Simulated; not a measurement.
# Reflection and absorption of AgI

AgI (space group F4̄3m, No. 216), with a = 6.473 Å. The response was computed with PBE, for independent particles, on a mesh of 10 × 10 × 10 k-points, with Gaussian lines of 0.17 eV full width. The curves follow from the dielectric function.

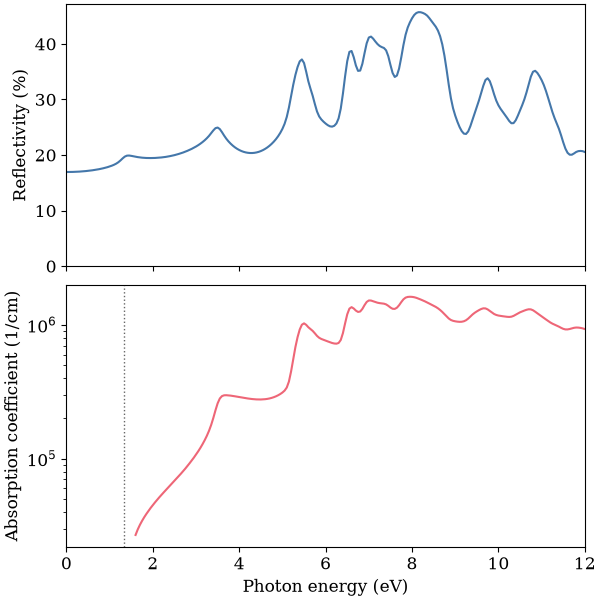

At normal incidence a surface in air reflects 17.9 % of light of 1.0 eV. In the range shown reflectivity peaks at 8.2 eV with 46 %. The dotted line marks the smallest vertical gap on the mesh, 1.34 eV. The absorption curve is drawn from 1.6 eV on, since nearer the gap the width of the lines shapes it. At 2.5 eV the coefficient is 68000 per cm, so the intensity falls to 1/e within 146 nm.

Weak waves in the curves can still stem from the k-mesh. Excitons are missing, so measured absorption is stronger near its onset. Local fields are left out too. Two errors of the gap work against each other: PBE as a rule makes it too small, and leaving out spin–orbit coupling, which is sizeable for I, as a rule makes it too large.

Measured cost: 28 s on 4 threads of Intel Xeon Platinum 8259CL at 2.50GHz (Skylake/Cascade Lake), shared host (SCF and optical response, PBE, AgI, 2 atoms, k-mesh 6×6×6, cutoff 420 eV, dense mesh 10×10×10).
